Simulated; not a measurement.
# hypothetical GdMg2Si2: which magnetic order is lowest, part 2 of 2

A self-consistent run ends on one state, which hangs on the start. Several orders of hypothetical GdMg2Si2 are therefore started and their energies compared.

Plane-wave spin-polarised DFT; first run at PBEsol with U = 6 eV on Gd f; each input names its own settings.

So far, largest site moment (μB): step 4 (order 1, typed as ferro +) 7.12.

In doubt: couplings from runs with rigid moments are approximate, which bears on exchange couplings and what follows from them.

**5. Run 2 (antiferro q=(0,0,1/2) +−)**

Level of this step: PBEsol with U = 6 eV on Gd f; plane-wave spin-polarised DFT, collinear, default PAW files, self-consistent single point.

Wavevectors q are in fractions of the reciprocal vectors of the first cell as typed.

Opposed moments come next; the k mesh has the same density, so that energies compare.

This order needs a doubled cell of 10 atoms.

The input, input.yaml:

```yaml
crystal:
  lattice:
    - [-2.07893933, 2.07893933, 5.75979432]
    - [2.07893933, -2.07893933, 5.75979432]
    - [4.15787866, 4.15787866, -11.51958864]
  atoms:
    - { symbol: Gd, position: [0.0, 0.0, 0.0], spin: 7.0 }
    - { symbol: Gd, position: [0.0, 0.0, 0.5], spin: -7.0 }
    - { symbol: Mg, position: [0.25, 0.75, 0.25] }
    - { symbol: Mg, position: [0.25, 0.75, 0.75] }
    - { symbol: Mg, position: [0.75, 0.25, 0.25] }
    - { symbol: Mg, position: [0.75, 0.25, 0.75] }
    - { symbol: Si, position: [0.60125738, 0.60125738, 0.0] }
    - { symbol: Si, position: [0.60125738, 0.60125738, 0.5] }
    - { symbol: Si, position: [0.39874262, 0.39874262, 0.0] }
    - { symbol: Si, position: [0.39874262, 0.39874262, 0.5] }
magnetization:
  spin_polarized: true
kpoints:
  mp_grid: { grid: [12, 12, 6] }
hamiltonian:
  xc: pbesol
  hubbard: { sites: [{ species: Gd, l: f, u_eff: 6.0 }] }
scf:
  occupations: { method: fermi_dirac, width: 0.1 }
  lower_state_search: "off"
checkpoint:
  write: ground.run
  compress: false
  write_wavefunctions: false
  write_every: 100000
output:
  write_density: true
  write_potential: true
  elf: true
  volumetric_format: npy
```

Started as:

```sh
$ dft run input.yaml --threads 2 --pin off --max-ram 5120MiB --backend cpu --events-out ev --progress --plain --runs-dir out
```

Numbers of over 12 decimals in the logs are rounded to 6 here.

Output:

```text
[...]
Crystal: 10 atoms, lattice volume = 199.150 Å³
Basis set: ecut = 420 eV, 3901 PW (Γ), FFT grids on a1−a2, a2, a1+a2+a3
Bands: 64, of which v1, the nominal top of the filled ones, is band 46 counted from 1 (45 counted from 0)
Symmetry: 8 space group operations
[...]
k-points: 154 of 864
[...]
Starting moments: Σ|m| = 14 μB on 2 of 10 sites
Starting magnetic order: antiferromagnet; a translation exchanges its spin sublattices: spin-degenerate at every k-point
[...]
SCF iter   1: F=—  HF=-28588.868562 eV  |F-HF|=—  |Δ(HF+E_count)|=         —  Δρ=1.57e-1 (↑1.57e-1 ↓1.57e-1)  dr2=2.90e0  dr2_m=4.47e1  M=0.000 μB ∫|m|=15.281 μB  β_m=1.00  ethr=3.10e-3  ⟨swp⟩=7.5  Hψ=47320  notcnv=0  defer=51
[...]
SCF iter  16: F=-28594.018222 eV  HF=-28594.018222 eV  |F-HF|=4.22e-8  |Δ(HF+E_count)|=   1.93e-7  Δρ=2.50e-6 (↑2.50e-6 ↓2.50e-6)  dr2=2.38e-8  dr2_m=7.39e-9  M=0.000 μB ∫|m|=14.757 μB  ethr=1.09e-10  ⟨swp⟩=9.7  Hψ=38870  notcnv=0
SCF 1 converged in 16 iterations: F = -28594.018222 eV  dr2 = 2.38e-8
[...]
SCF converged after 16 iterations
Magnetization: 0.0000 μB (46.0000 up, 46.0000 down)
Absolute magnetization: 14.7584 μB (∫|ρ↑−ρ↓|, with the PAW one-centre terms)
[...]
Per-site moments (μB) at R_I (Å): [(7.132112, 1.304737), (-7.132112, 1.304737), (-1.6329839701797558e-17, 1.111296), (2.407870688111106e-17, 1.111296), (-5.235701394097967e-18, 1.111296), (1.4283809581019933e-17, 1.111296), (-0.00074828, 0.962316), (0.00074828, 0.962316), (-0.00074828, 0.962316), (0.00074828, 0.962316)]
Free energy (F): -28594.018222 eV
[...]
Internal energy: -28593.884897 eV  (E = F + TS)
E sigma→0 (E₀):  -28593.951560 eV
Entropy (-TS):   -0.133325 eV (-13.333 meV/atom)
Fermi energy:    9.687548 eV
[...]
--- Band table (eV; the first three rows and the last of 308) ---
  k-point 0 ↑: bands = [... 42 lower, 8.3953, 8.8731, 8.8755, 8.9410, 9.6750, 9.8309, 10.7550, 11.1479, ... 14 higher]
  k-point 1 ↑: bands = [... 42 lower, 8.1569, 8.2100, 8.3183, 9.8358, 9.8437, 10.1071, 10.8649, 10.8959, ... 14 higher]
  k-point 2 ↑: bands = [... 42 lower, 7.5437, 7.5971, 8.1002, 10.3348, 10.8321, 10.9054, 11.0851, 11.2492, ... 14 higher]
  k-point 153 ↓: bands = [... 42 lower, 8.2755, 8.2995, 8.3115, 9.3828, 9.6599, 9.8242, 9.9363, 10.8152, ... 14 higher]
Occupation matrices written to <dir>
```

The job ended after 97 s (2 threads of Arm Neoverse V2, shared host; peak memory 2.8 GiB).

Site moment by atom:

```tsv
atom	site moment (μB)
Gd1	7.13
Gd2	-7.13
Mg3	0.00
Mg4	0.00
Mg5	0.00
Mg6	0.00
Si7	0.00
Si8	0.00
Si9	0.00
Si10	0.00
```

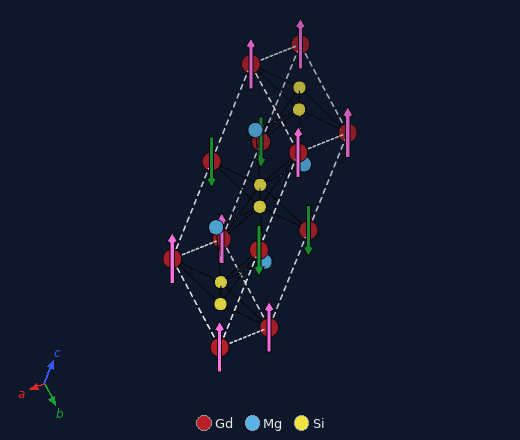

Site moment as arrows, the longest 7.13 μB. Up and down stand for the sign. Arrows give size and sign along the axis of quantisation, drawn up and down the page. The two directions have two colours. Bonds to atoms that aren't drawn are left out. Some periodic images of atoms are drawn too.

The run ends antiferromagnetic, with moments up to 7.13 μB, 0.799 meV an atom below the first run in free energy.

**6. Run 3 (antiferro q=(1/2,1/2,1/2) +−)**

The density is converged from the given moments; the state reached depends on that start.

The cell is doubled to 10 atoms to hold this order.

This run holds the same structure in another cell (a 6.467 → 12.934 Å, b 6.467 → 11.520 Å, c 12.934 → 4.158 Å, α 142.5 → 90.0°, β 142.5 → 71.2°, γ 54.1 → 27.0°).

input.yaml, the sections that differ from step 5:

```yaml
crystal:
  lattice:
    - [-4.15787866, 4.15787866, 11.51958864]
    - [0.0, 0.0, 11.51958864]
    - [0.0, 4.15787866, 0.0]
  atoms:
    - { symbol: Gd, position: [0.0, 0.0, 0.0], spin: 7.0 }
    - { symbol: Gd, position: [0.5, 0.0, 0.0], spin: -7.0 }
    - { symbol: Mg, position: [0.5, 0.75, 0.5] }
    - { symbol: Mg, position: [0.0, 0.75, 0.5] }
    - { symbol: Mg, position: [0.0, 0.25, 0.5] }
    - { symbol: Mg, position: [0.5, 0.25, 0.5] }
    - { symbol: Si, position: [0.0, 0.60125738, 0.0] }
    - { symbol: Si, position: [0.5, 0.60125738, 0.0] }
    - { symbol: Si, position: [0.0, 0.39874262, 0.0] }
    - { symbol: Si, position: [0.5, 0.39874262, 0.0] }
kpoints:
  mp_grid: { grid: [6, 12, 12] }
# magnetization, hamiltonian, scf, checkpoint: as in step 5
# output: removed
```

Output:

```text
[...]
Crystal: 10 atoms, lattice volume = 199.150 Å³
Basis set: ecut = 420 eV, 3895 PW (Γ), FFT grids on a1−a2−a3, a2, a3
Bands: 64, of which v1, the nominal top of the filled ones, is band 46 counted from 1 (45 counted from 0)
Symmetry: 16 space group operations
[...]
k-points: 100 of 864
[...]
Starting moments: Σ|m| = 14 μB on 2 of 10 sites
[...]
Free energy (F): -28594.024751 eV
[...]
Internal energy: -28593.890443 eV  (E = F + TS)
E sigma→0 (E₀):  -28593.957597 eV
Entropy (-TS):   -0.134308 eV (-13.431 meV/atom)
Fermi energy:    9.690574 eV
[...]
Occupation matrices written to <dir>
[key lines of the parts left out:]
SCF converged after 17 iterations
Magnetization: 0.0000 μB (46.0000 up, 46.0000 down)
```

The job ended after 83 s (2 threads; peak memory 2 GiB; 2.6 min of CPU time).

Site moment by atom:

```tsv
atom	site moment (μB)
Gd1	7.14
Gd2	-7.14
Mg3	0.00
Mg4	0.00
Mg5	0.00
Mg6	0.00
Si7	0.02
Si8	-0.02
Si9	0.02
Si10	-0.02
```

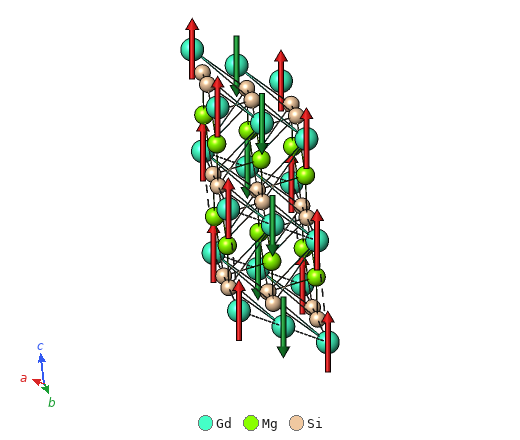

Site moment as arrows, the longest 7.14 μB. Up and down stand for the sign. Arrows give size and sign along the axis of quantisation, drawn up and down the page. The two directions have two colours. Bonds to atoms that aren't drawn are left out. 1×1×2 cells are drawn. Some periodic images of atoms are drawn too.

The run ends antiferromagnetic, with moments up to 7.14 μB, 1.45 meV an atom below the first run in free energy.

**7. Run 4 (antiferro q=(0,1/2,0) +−)**

A self-consistent run from these starting moments shows which magnetic state they lead to.

The cell is doubled to 10 atoms to hold this order.

This run holds the same structure in another cell (a 12.934 → 6.467 Å, b 11.520 → 12.934 Å, c 4.158 → 6.467 Å, α 90.0 → 142.5°, β 71.2 → 142.5°, γ 27.0 → 54.1°).

input.yaml, the sections that differ from step 6:

```yaml
crystal:
  lattice:
    - [-2.07893933, 2.07893933, 5.75979432]
    - [4.15787866, -4.15787866, 11.51958864]
    - [2.07893933, 2.07893933, -5.75979432]
  atoms:
    - { symbol: Gd, position: [0.0, 0.0, 0.0], spin: 7.0 }
    - { symbol: Gd, position: [0.0, 0.5, 0.0], spin: -7.0 }
    - { symbol: Mg, position: [0.25, 0.375, 0.5] }
    - { symbol: Mg, position: [0.25, 0.875, 0.5] }
    - { symbol: Mg, position: [0.75, 0.125, 0.5] }
    - { symbol: Mg, position: [0.75, 0.625, 0.5] }
    - { symbol: Si, position: [0.60125738, 0.30062869, 0.0] }
    - { symbol: Si, position: [0.60125738, 0.80062869, 0.0] }
    - { symbol: Si, position: [0.39874262, 0.19937131, 0.0] }
    - { symbol: Si, position: [0.39874262, 0.69937131, 0.0] }
kpoints:
  mp_grid: { grid: [12, 6, 12] }
# magnetization, hamiltonian, scf, checkpoint: as in step 6
```

Output:

```text
[...]
Crystal: 10 atoms, lattice volume = 199.150 Å³
Basis set: ecut = 420 eV, 3893 PW (Γ), FFT grids on a1+a3, a2+2a3, a3
Bands: 64, of which v1, the nominal top of the filled ones, is band 46 counted from 1 (45 counted from 0)
Symmetry: 4 space group operations
[...]
k-points: 242 of 864
[...]
Starting moments: Σ|m| = 14 μB on 2 of 10 sites
[...]
Free energy (F): -28594.021954 eV
[...]
Internal energy: -28593.887393 eV  (E = F + TS)
E sigma→0 (E₀):  -28593.954674 eV
Entropy (-TS):   -0.134561 eV (-13.456 meV/atom)
Fermi energy:    9.692500 eV
[...]
Occupation matrices written to <dir>
[key lines of the parts left out:]
SCF converged after 16 iterations
Magnetization: 0.0000 μB (46.0000 up, 46.0000 down)
```

Elapsed: 2.3 min, on 2 threads; peak memory 4 GiB.

The run ends antiferromagnetic, with moments up to 7.14 μB, 1.17 meV an atom below the first run in free energy.

**8. Ranking**

Lowest of the starts tried; no proof of the ground state. Ranking, by row:

```tsv
typed order	final state	order kept	energy over the lowest (meV an atom)	energy (meV a magnetic atom)	largest moment (μB)	net moment (μB a cell)	atoms
antiferro q=(1/2,1/2,1/2) +-	antiferromagnetic	yes	0	0	7.144	0	10
antiferro q=(0,1/2,0) +-	antiferromagnetic	yes	0.28	1.398	7.142	0	10
antiferro q=(0,0,1/2) +-	antiferromagnetic	yes	0.653	3.264	7.132	0	10
ferro +	ferromagnetic	yes	1.452	7.26	7.122	7.212	5
```

**9. Check by the couplings**

Couplings from a run on the lowest state (rigid moments), for some of the shells:

```tsv
pair	distance (Å)	mean J (meV)	range within the shell (meV)
Gd–Gd	4.16	0.358	0
Gd–Gd	5.88	-0.215	0
Gd–Gd	6.47	-0.153	0
Gd–Gd	8.32	-0.111	0
Gd–Gd	8.74	-0.0892	0
Gd–Gd	9.30	-0.0592	0
Gd–Gd	10.53	-0.105	0
```

With E = −Σ J e·e over ordered pairs, summed pair by pair out to 11.52 Å, the orders cost (meV a magnetic atom):

```tsv
typed order	self-consistent	from the couplings
antiferro q=(1/2,1/2,1/2) +-	0.0	0.0
antiferro q=(0,1/2,0) +-	1.4	2.8
antiferro q=(0,0,1/2) +-	3.3	5.4
ferro +	7.3	7.0
```

**10. Results**

- lowest state found: antiferromagnetic (typed antiferro q=(1/2,1/2,1/2) +−)
- largest site moment in that state: 7.14 μB
- net moment a cell in that state: 0 μB
- next state: antiferromagnetic, 1.40 meV a magnetic atom higher

Of the runs that finished, the antiferromagnetic state from the start «antiferro q=(1/2,1/2,1/2) +−» lies lowest, with moments up to 7.14 μB, 1.4 meV a magnetic atom below the next, another antiferromagnetic state. The two lowest states lie so close that the mesh, the functional or spin–orbit coupling could swap them. The moments on Gd change by no more than 1 % between the orders, so they keep their size. A coupling run on the lowest state with moments reads a negative rotation (-1.4 meV a cell at q = (0.33, 0.33, 0.00) of its cell, a point of a coarse mesh), so another order, collinear or not, may lie lower; for orders in the ranking the self-consistent energies outweigh this reading. The couplings rank the orders as the self-consistent runs do; the largest miss is 2.14 meV, on an order at 3.26 meV. Over both relaxations the volume changed by -3.0 %. The shortest Gd–Gd distance went from 4.37 to 4.16 Å.

What this leaves open: Only free energies at a smearing of 0.1 eV are compared; with states at the Fermi level the differences shift at zero width. Only the starts of this study were tried; further patterns, canted and longer-period orders are not in the ranking. The program's own search for lower states was off in the run that this rests on. The 4f shell is half filled, so it carries no orbital moment to first order.

[Logs and program files are shortened in this print: banners, set-up blocks, solver, clock and traceback lines can be left out without a mark of their own.]

[Logs are printed without paths, hosts, clocks, repeated set-up lines and the standing remarks that a program may print on its own settings, such as how far it seeks lower states.]

[Hosts, paths, dates, database ids (printed as entryN), source tags and the programs' standing remarks are cut or masked in the printed files.]

[Where a cell is said to come from a database of computed structures, the database is the Materials Project.]
